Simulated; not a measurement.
# CuNi₃: which moments are parallel?

CuNi₃, tetragonal, space group I4/mmm (No. 139). Collinear spins, LDA. Arrows show the moments; their direction in space is only a way to draw them. Other atoms are drawn small. Thin lines mark a cell that repeats in the calculation.

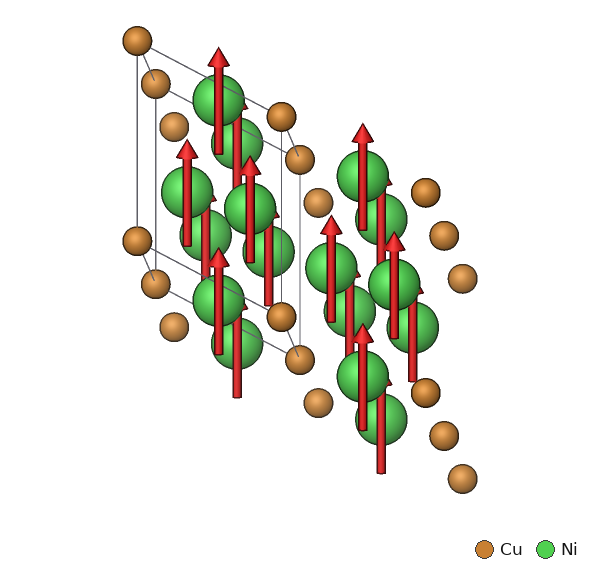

The Ni atoms carry 0.46 μB each, as the program attributes them to the atoms. All Ni moments point the same way: the order is ferromagnetic. One run doesn't tell whether another order has a lower energy.

The run (SCF, LDA, spin-polarised, CuNi3, 4 atoms, k-mesh 18×18×18, cutoff 420 eV) took 87 s on 2 threads of Arm Neoverse V2, shared host.
